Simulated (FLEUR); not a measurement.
# Mn3Al: parallel and opposed starts

Wanted: the moments of Mn3Al and the energy of each order that was tried.

Main program and level: FLEUR MaX-R8.1; PBE; all-electron FLAPW, Dirac cores, scalar-relativistic bands.

## (1) The structure

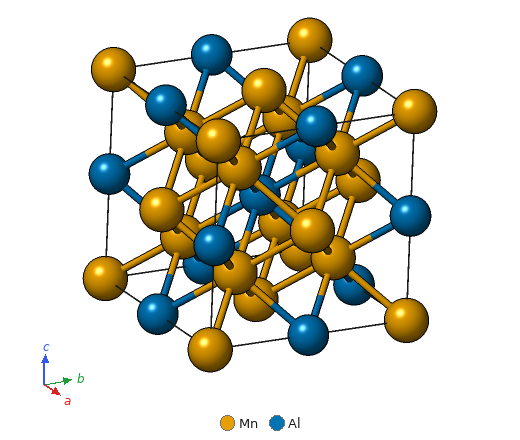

The cell as given, slightly off an axis (manganese orange, aluminium blue). This picture shows the conventional cell, with its axes. Some periodic images of atoms are drawn too.

The cell comes from a database of computed structures and need not be the stable phase.

## (2) Order 1, typed as ferro +++

The parallel start comes first: it shows whether parallel moments hold.

inpgen writes inp.xml from crystal.txt; cutoffs, mixing, functional, smearing and local orbitals are then set in the file. The k list default-1 (kpts.xml, not shown) is a Γ-centred 8×8×8 mesh; where the ranks do not divide the number of points, some are split in two of half the weight.

inp.xml reads:

```
<?xml version="1.0" encoding="UTF-8" standalone="no"?>
<fleurInput fleurInputVersion="0.39">
   <comment>
      Mn3Al
   </comment>
   <calculationSetup>
      <cutoffs Kmax="3.75" Gmax="11.2" GmaxXC="11.2" numbands="0"/>
      <scfLoop itmax="90" minDistance="0.00002" maxIterBroyd="15" imix="Anderson" alpha="0.05" precondParam="0.0" spinf="2.0" sdNocoIR="T"/>
      <coreElectrons ctail="T" frcor="F" kcrel="0" coretail_lmax="0"/>
      <xcFunctional name="pbe" relativisticCorrections="F"/>
      <magnetism jspins="2"/>
      <soc l_soc="F" theta="0.0" phi="0.0" spav="F"/>
      <expertModes spex="0" secvar="F"/>
      <geometryOptimization l_f="F" forcealpha="1.0" forcemix="BFGS" epsdisp="0.00001" epsforce="0.00001"/>
      <ldaU l_linMix="F" mixParam="0.05" spinf="1.0"/>
   </calculationSetup>
   <cell>
      <bzIntegration valenceElectrons="48.0" mode="hist" fermiSmearingEnergy="0.00110248">
         <kPointListSelection listName="default-1"/>
         <xi:include xmlns:xi="http://www.w3.org/2001/XInclude" href="kpts.xml"> </xi:include>
      </bzIntegration>
      <xi:include xmlns:xi="http://www.w3.org/2001/XInclude" href="sym.xml"> </xi:include>
      <bulkLattice scale="1.0">
         <bravaisMatrix>
            <row-1>    0.0000000000000000     5.4008901764382884     5.4008901764382884</row-1>
            <row-2>    5.4008901764382884     0.0000000000000000     5.4008901764382884</row-2>
            <row-3>    5.4008901764382884     5.4008901764382884     0.0000000000000000</row-3>
         </bravaisMatrix>
      </bulkLattice>
   </cell>
   <atomSpecies>
      <species name="Manganese 3.501" element="Mn" atomicNumber="25">
         <mtSphere radius="2.28" gridPoints="753" logIncrement="0.016"/>
         <atomicCutoffs lmax="8" lnonsphr="6"/>
         <electronConfig flipSpins="F">
            <coreConfig>(1s1/2) (2s1/2) (2p1/2) (2p3/2)</coreConfig>
            <valenceConfig>(3s1/2) (3p1/2) (3p3/2) (4s1/2) (3d3/2) (3d5/2)</valenceConfig>
            <stateOccupation state="(3d3/2)" spinUp="1.2505" spinDown="0.7495"/>
            <stateOccupation state="(3d5/2)" spinUp="3.0" spinDown="0.0"/>
         </electronConfig>
         <energyParameters s="4" p="4" d="3" f="4"/>
         <lo type="SCLO" l="0" n="3" eDeriv="0"/>
         <lo type="SCLO" l="1" n="3" eDeriv="0"/>
      </species>
      <species name="Aluminum (Al)" element="Al" atomicNumber="13">
         <mtSphere radius="1.8" gridPoints="595" logIncrement="0.019"/>
         <atomicCutoffs lmax="8" lnonsphr="6"/>
         <electronConfig flipSpins="F">
            <coreConfig>(1s1/2) (2s1/2) (2p1/2) (2p3/2)</coreConfig>
            <valenceConfig>(3s1/2) (3p1/2) (3p3/2)</valenceConfig>
            <stateOccupation state="(3p1/2)" spinUp="0.166667" spinDown="0.166667"/>
            <stateOccupation state="(3p3/2)" spinUp="0.333333" spinDown="0.333333"/>
         </electronConfig>
         <energyParameters s="3" p="3" d="3" f="4"/>
      </species>
   </atomSpecies>
   <atomGroups>
      <atomGroup species="Manganese 3.501">
         <relPos label="                   1">-1.000/4.000 -1.000/4.000 -1.000/4.000</relPos>
         <relPos label="                   2">1.000/4.000 1.000/4.000 1.000/4.000</relPos>
         <force calculate="T" relaxXYZ="TTT"/>
      </atomGroup>
      <atomGroup species="Manganese 3.501">
         <relPos label="                   3">.0000000000 .0000000000 .0000000000</relPos>
         <force calculate="T" relaxXYZ="TTT"/>
      </atomGroup>
      <atomGroup species="Aluminum (Al)">
         <relPos label="                   4">1.000/2.000 1.000/2.000 1.000/2.000</relPos>
         <force calculate="T" relaxXYZ="TTT"/>
      </atomGroup>
   </atomGroups>
   <output dos="F" band="F" slice="F">
      <bandDOS minEnergy="-.5*Htr" maxEnergy="0.5*Htr" sigma="0.015" storeEVData="T"/>
      <plotting iplot="0" polar="F">
         <plot TwoD="T" vec1="  1.0  0.0  0.0" vec2="  0.0  1.0  0.0" vec3="  0.0  0.0  1.0" zero="  0.0  0.0  0.0" file="plot"/>
      </plotting>
      <moessbauerParams electricFieldGradient="F" isomerShift="F" coreHyperfine="F" valenceHyperfine="F"/>
   </output>
</fleurInput>
```

crystal.txt reads:

```
Mn3Al
&input film=F cartesian=F /
0.00000000000  2.85802800000  2.85802800000
2.85802800000  0.00000000000  2.85802800000
2.85802800000  2.85802800000  0.00000000000
1.8897261246
1.0 1.0 1.0

4
25 0.75000000000  0.75000000000  0.75000000000 : 3.501
25 0.25000000000  0.25000000000  0.25000000000 : 3.501
25 0.00000000000  0.00000000000  0.00000000000 : 3.501
13 0.50000000000  0.50000000000  0.50000000000

&kpt div1=8 div2=8 div3=8 gamma=T /
```

Started as:

```
$ OMP_NUM_THREADS=1 inpgen -f crystal.txt > inpgen.log  # inp.xml is then edited as shown
$ OMP_NUM_THREADS=1 mpirun -n 4 fleur_MPI > fleur.log
```

The program printed:

```text
Welcome to FLEUR        (www.flapw.de)
      MaX-Release 8.1          (www.max-centre.eu)

 ========== k-point set info ==========
 Selected k-point list: default-1
 k-point list type: mesh
 0 x 0 x 0
 Number of k points: 32

 ------------Calculation Setup---------------------------
 Number of MPI-tasks      :            4
 Number of PE/node        :            4
 Number of OMP-threads    :            1
 k-points in parallel     :            4
 pe's per k-point         :            1
 No of k-point loops      :            8
 Eigenvalue solver        :       lapack
 Number of basis functions:          315
 Approximate size of matrices (H+S) per k-point:         0.001 GB
 --------------------------------------------------------
 Iteration:     1   Distance:      25.43315118 me/bohr^3
 Iteration:     2   Distance:      23.87003631 me/bohr^3
 Iteration:     3   Distance:      20.47458010 me/bohr^3
 Iteration:     4   Distance:      13.21580819 me/bohr^3
 Iteration:     5   Distance:      10.18644972 me/bohr^3
 Iteration:     6   Distance:       9.91821520 me/bohr^3
 Iteration:     7   Distance:       9.83271619 me/bohr^3
 Iteration:     8   Distance:      16.88991536 me/bohr^3
 Iteration:     9   Distance:      10.57088169 me/bohr^3
 Iteration:    10   Distance:      11.53159600 me/bohr^3
[... 38 iterations left out ...]
 Iteration:    49   Distance:       0.00751442 me/bohr^3
 Iteration:    50   Distance:       0.00614124 me/bohr^3
 Iteration:    51   Distance:       0.00549615 me/bohr^3
 Iteration:    52   Distance:       0.00374804 me/bohr^3
 Iteration:    53   Distance:       0.00143271 me/bohr^3
 Iteration:    54   Distance:       0.00042816 me/bohr^3
 Iteration:    55   Distance:       0.00010409 me/bohr^3
 Iteration:    56   Distance:       0.00008885 me/bohr^3
 Iteration:    57   Distance:       0.00002956 me/bohr^3
 Iteration:    58   Distance:       0.00001681 me/bohr^3

 ********************************************************************
 Run finished successfully
 Stop message:
   all done
 ********************************************************************

--- out.xml (last complete iteration) ---
<iteration numberForCurrentRun="   58" overallNumber="   58">
         [... left out ...]
         <bandgap value="0.0086985652" units="eV"/>
         <sumValenceSingleParticleEnergies value="-32.3441169164" units="Htr"/>
         <FermiEnergy value="0.3932681947" units="Htr"/>
         <valenceDensity>
            <mtCharges spin="1">
               <mtCharge atomType="1" total="7.4141862" s="1.1700665" p="3.1799173" d="3.0512633" f="0.0103705"/>
               <mtCharge atomType="2" total="7.3172214" s="1.1814257" p="3.1832960" d="2.9311535" f="0.0175061"/>
               <mtCharge atomType="3" total="0.3489550" s="0.1554228" p="0.1587472" d="0.0318808" f="0.0025470"/>
            </mtCharges>
            <mtCharges spin="2">
               <mtCharge atomType="1" total="6.4198603" s="1.1648217" p="3.1815757" d="2.0620482" f="0.0094811"/>
               <mtCharge atomType="2" total="6.4768908" s="1.1861135" p="3.1869998" d="2.0882825" f="0.0128782"/>
               <mtCharge atomType="3" total="0.3608885" s="0.1569164" p="0.1730679" d="0.0286856" f="0.0019633"/>
            </mtCharges>
            <spinDependentCharge spin="1" total="25.4104503" interstitial="2.9159015" mtSpheres="22.4945488"/>
            <spinDependentCharge spin="2" total="22.5895497" interstitial="2.9120499" mtSpheres="19.6774998"/>
            <totalCharge value="48.0000000000"/>
         </valenceDensity>
         [... left out ...]
         <allElectronCharges>
            <spinDependentCharge spin="1" total="45.4104503" interstitial="2.9311347" mtSpheres="42.4793156"/>
            <spinDependentCharge spin="2" total="42.5895497" interstitial="2.9273275" mtSpheres="39.6622221"/>
            <totalCharge value="87.9999999796"/>
         </allElectronCharges>
         <magneticMomentsInMTSpheres units="muBohr">
            <globalMagMoment atomType="1" vec="0.00000   0.00000   0.99433"/>
            <localMagMoment atomType="1" vec="0.00000   0.00000   0.99433"/>
            <globalMagMoment atomType="2" vec="0.00000   0.00000   0.84033"/>
            <localMagMoment atomType="2" vec="0.00000   0.00000   0.84033"/>
            <globalMagMoment atomType="3" vec="0.00000   0.00000  -0.01189"/>
            <localMagMoment atomType="3" vec="0.00000   0.00000  -0.01189"/>
         </magneticMomentsInMTSpheres>
         <moessbauerParams unitsHFF="kG" unitsIS="e/bohr^3" unitsEFG="Htr/bohr^2">
         </moessbauerParams>
         <totalEnergy value="    -3718.7976724211" units="Htr">
            <sumOfEigenvalues value="    -2139.5178406816">
               <coreElectrons value="-2107.1737237652"/>
               <valenceElectrons value="-32.3441169164"/>
            </sumOfEigenvalues>
            <densityCoulombPotentialIntegral value="-5675.0515228495"/>
            <densityEffectivePotentialIntegral value="-5902.7507948820"/>
            <chargeDenXCDenIntegral value="-175.5901010790"/>
            <FockExchangeEnergyValence value="0.0000000000"/>
            <FockExchangeEnergyCore value="0.0000000000"/>
            <atomTypeDependentContributions atomType="1">
               <electronNucleiInteractionDifferentMTs value="2761.8855365298"/>
               <MadelungTerm value="-21.2658169353"/>
            </atomTypeDependentContributions>
            <atomTypeDependentContributions atomType="2">
               <electronNucleiInteractionDifferentMTs value="1380.5343071219"/>
               <MadelungTerm value="-10.9281639163"/>
            </atomTypeDependentContributions>
            <atomTypeDependentContributions atomType="3">
               <electronNucleiInteractionDifferentMTs value="285.2889248991"/>
               <MadelungTerm value="-9.0120147154"/>
            </atomTypeDependentContributions>
            <tkbTimesEntropy value="0.0007819812"/>
            <freeEnergy value="-3718.7984544023"/>
            <extrapolationTo0K value="-3718.7980634117"/>
         </totalEnergy>
         <densityConvergence units="me/bohr^3">
            <chargeDensity spin="1" distance="0.0000102906"/>
            <chargeDensity spin="2" distance="0.0000093886"/>
            <overallChargeDensity distance="0.0000102658"/>
            <spinDensity distance="0.0000168137"/>
         </densityConvergence>
      </iteration>
```

The job ended after 46 s (4 MPI ranks of Intel Xeon Platinum 8488C (Sapphire Rapids), shared host; peak memory 0.27 GiB; 3.1 min of CPU time).

Spin moment in the muffin-tin sphere by atom:

```
atom  spin moment in the muffin-tin sphere (μB)
 Mn1                                      0.994
 Mn2                                      0.994
 Mn3                                      0.840
 Al4                                     -0.012
```

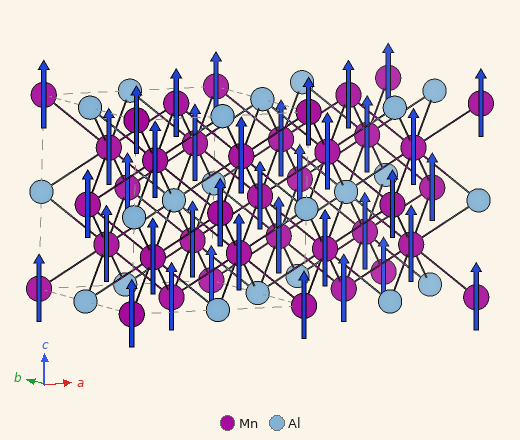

Spin moment in the muffin-tin sphere as arrows, the longest 0.994 μB. Up and down stand for the sign. Arrows give size and sign along the axis of quantisation, drawn up and down the page. 2×1×1 conventional cells are drawn. Some periodic images of atoms are drawn too.

This step gave:

| Item | Value |
| --- | --- |
| free energy | -101193.6611 eV |
| program's band gap on this mesh (in a metal only a level spacing) | 0.008699 eV |
| magnetization | 2.821 μB |
| final state | ferromagnetic |

After 58 cycles the largest moment stands at 0.994 μB.

## (3) Start 2: antiferro q=(0,1/2,1/2) +--++-

Another pattern of signs weighs the neighbour shells otherwise.

This order needs a doubled cell of 8 atoms. The mesh is halved along the doubled vector, so that both cells sample the same points. The k list default-1 (kpts.xml, not shown) is a Γ-centred 8×4×8 mesh.

Edit inp.xml of step 2 so:

```diff
@@ -17,3 +17,3 @@
    <cell>
-      <bzIntegration valenceElectrons="48.0" mode="hist" fermiSmearingEnergy="0.00110248">
+      <bzIntegration valenceElectrons="96.0" mode="hist" fermiSmearingEnergy="0.00110248">
          <kPointListSelection listName="default-1"/>
@@ -25,4 +25,4 @@
             <row-1>    0.0000000000000000     5.4008901764382884     5.4008901764382884</row-1>
-            <row-2>    5.4008901764382884     0.0000000000000000     5.4008901764382884</row-2>
-            <row-3>    5.4008901764382884     5.4008901764382884     0.0000000000000000</row-3>
+            <row-2>   10.8017803528765768     0.0000000000000000    10.8017803528765768</row-2>
+            <row-3>   10.8017803528765768     5.4008901764382884     5.4008901764382884</row-3>
          </bravaisMatrix>
@@ -39,2 +39,15 @@
             <stateOccupation state="(3d5/2)" spinUp="3.0" spinDown="0.0"/>
+         </electronConfig>
+         <energyParameters s="4" p="4" d="3" f="4"/>
+         <lo type="SCLO" l="0" n="3" eDeriv="0"/>
+         <lo type="SCLO" l="1" n="3" eDeriv="0"/>
+      </species>
+      <species name="Manganese -3.501" element="Mn" atomicNumber="25">
+         <mtSphere radius="2.28" gridPoints="753" logIncrement="0.016"/>
+         <atomicCutoffs lmax="8" lnonsphr="6"/>
+         <electronConfig flipSpins="F">
+            <coreConfig>(1s1/2) (2s1/2) (2p1/2) (2p3/2)</coreConfig>
+            <valenceConfig>(3s1/2) (3p1/2) (3p3/2) (4s1/2) (3d3/2) (3d5/2)</valenceConfig>
+            <stateOccupation state="(3d3/2)" spinUp="0.7495" spinDown="1.2505"/>
+            <stateOccupation state="(3d5/2)" spinUp="0.0" spinDown="3.0"/>
          </electronConfig>
@@ -58,4 +71,9 @@
       <atomGroup species="Manganese 3.501">
-         <relPos label="                   1">-1.000/4.000 -1.000/4.000 -1.000/4.000</relPos>
-         <relPos label="                   2">1.000/4.000 1.000/4.000 1.000/4.000</relPos>
+         <relPos label="                   1">-1.000/4.000 .0000000000 -1.000/4.000</relPos>
+         <relPos label="                   4">1.000/4.000 1.000/2.000 1.000/4.000</relPos>
+         <force calculate="T" relaxXYZ="TTT"/>
+      </atomGroup>
+      <atomGroup species="Manganese -3.501">
+         <relPos label="                   2">-1.000/4.000 1.000/2.000 -1.000/4.000</relPos>
+         <relPos label="                   3">1.000/4.000 .0000000000 1.000/4.000</relPos>
          <force calculate="T" relaxXYZ="TTT"/>
@@ -63,3 +81,7 @@
       <atomGroup species="Manganese 3.501">
-         <relPos label="                   3">.0000000000 .0000000000 .0000000000</relPos>
+         <relPos label="                   5">.0000000000 .0000000000 .0000000000</relPos>
+         <force calculate="T" relaxXYZ="TTT"/>
+      </atomGroup>
+      <atomGroup species="Manganese -3.501">
+         <relPos label="                   6">.0000000000 1.000/2.000 .0000000000</relPos>
          <force calculate="T" relaxXYZ="TTT"/>
@@ -67,3 +89,7 @@
       <atomGroup species="Aluminum (Al)">
-         <relPos label="                   4">1.000/2.000 1.000/2.000 1.000/2.000</relPos>
+         <relPos label="                   7">1.000/2.000 .0000000000 1.000/2.000</relPos>
+         <force calculate="T" relaxXYZ="TTT"/>
+      </atomGroup>
+      <atomGroup species="Aluminum (Al)">
+         <relPos label="                   8">1.000/2.000 1.000/2.000 1.000/2.000</relPos>
          <force calculate="T" relaxXYZ="TTT"/>
```

crystal.txt reads:

```
Mn3Al
&input film=F cartesian=F /
0.00000000000  2.85802800000  2.85802800000
5.71605600000  0.00000000000  5.71605600000
5.71605600000  2.85802800000  2.85802800000
1.8897261246
1.0 1.0 1.0

8
25 0.75000000000  0.00000000000  0.75000000000 : 3.501
25 0.75000000000  0.50000000000  0.75000000000 : -3.501
25 0.25000000000  0.00000000000  0.25000000000 : -3.501
25 0.25000000000  0.50000000000  0.25000000000 : 3.501
25 0.00000000000  0.00000000000  0.00000000000 : 3.501
25 0.00000000000  0.50000000000  0.00000000000 : -3.501
13 0.50000000000  0.00000000000  0.50000000000
13 0.50000000000  0.50000000000  0.50000000000

&kpt div1=8 div2=4 div3=8 gamma=T /
```

The program printed:

```text
[banner, memory and clock lines left out]
Welcome to FLEUR        (www.flapw.de)
      MaX-Release 8.1          (www.max-centre.eu)

 ========== k-point set info ==========
 Selected k-point list: default-1
 k-point list type: mesh
 0 x 0 x 0
 Number of k points: 80

 [... set-up left out ...]
 Iteration:     1   Distance:      23.92882864 me/bohr^3
 Iteration:     2   Distance:      22.47290641 me/bohr^3
 Iteration:     3   Distance:      11.48754307 me/bohr^3
 Iteration:     4   Distance:      10.38496939 me/bohr^3
 Iteration:     5   Distance:       5.86950462 me/bohr^3
 Iteration:     6   Distance:       6.68502189 me/bohr^3
 Iteration:     7   Distance:       8.16952670 me/bohr^3
 Iteration:     8   Distance:       5.15805035 me/bohr^3
[... lines left out ...]
[... 19 iterations left out ...]
[... lines left out ...]
 Iteration:    34   Distance:       0.00174345 me/bohr^3
 Iteration:    35   Distance:       0.00072228 me/bohr^3
 Iteration:    36   Distance:       0.00067595 me/bohr^3
 Iteration:    37   Distance:       0.00033636 me/bohr^3
 Iteration:    38   Distance:       0.00019238 me/bohr^3
 Iteration:    39   Distance:       0.00020310 me/bohr^3

--- out.xml (last complete iteration) ---
<iteration numberForCurrentRun="   39" overallNumber="   39">
         [... left out ...]
         <bandgap value="0.0008225976" units="eV"/>
         <sumValenceSingleParticleEnergies value="-64.5532645122" units="Htr"/>
         <FermiEnergy value="0.3964622496" units="Htr"/>
         [... left out ...]
         <magneticMomentsInMTSpheres units="muBohr">
            <globalMagMoment atomType="1" vec="0.00000   0.00000   1.49921"/>
            <globalMagMoment atomType="2" vec="0.00000   0.00000  -1.49921"/>
            <globalMagMoment atomType="3" vec="0.00000   0.00000   1.53511"/>
            <globalMagMoment atomType="4" vec="0.00000   0.00000  -1.53511"/>
            <globalMagMoment atomType="5" vec="0.00000   0.00000   0.00575"/>
            <globalMagMoment atomType="6" vec="0.00000   0.00000  -0.00575"/>
         </magneticMomentsInMTSpheres>
         [... left out ...]
         <totalEnergy value="    -7437.6038281791" units="Htr">
            <sumOfEigenvalues value="    -4278.6516126222">
               <coreElectrons value="-4214.0983481100"/>
               <valenceElectrons value="-64.5532645122"/>
            </sumOfEigenvalues>
         [... left out ...]
            <freeEnergy value="-7437.6048775282"/>
            <extrapolationTo0K value="-7437.6043528537"/>
         </totalEnergy>
         <densityConvergence units="me/bohr^3">
            <chargeDensity spin="1" distance="0.0001202252"/>
            <chargeDensity spin="2" distance="0.0001046883"/>
            <overallChargeDensity distance="0.0000978576"/>
            <spinDensity distance="0.0002031043"/>
         </densityConvergence>
      </iteration>
```

The job ended after 9 min (4 MPI ranks; peak memory 0.85 GiB).

The run was cut off at its time limit.

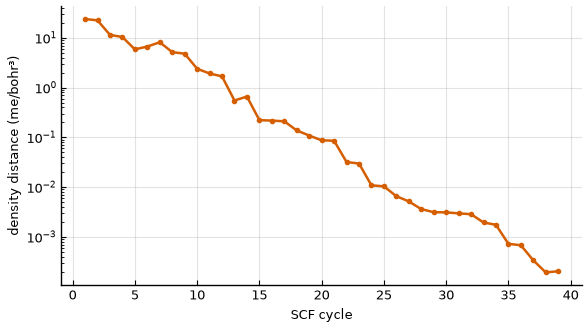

Distance of input and output densities by cycle.

After 39 cycles the density distance stands at 2.0e-4 me/bohr³, above the threshold of 2e-05.

(Continued in part 2 of 2.)

[Logs and program files are shortened in this print: banners, set-up blocks, solver, clock and traceback lines can be left out without a mark of their own.]

[Logs are printed without paths, hosts, clocks, repeated set-up lines and the standing remarks that a program may print on its own settings, such as how far it seeks lower states.]

[Hosts, paths, dates, database ids (printed as entryN), source tags and the programs' standing remarks are cut or masked in the printed files.]

[Where a cell is said to come from a database of computed structures, the database is the Materials Project.]
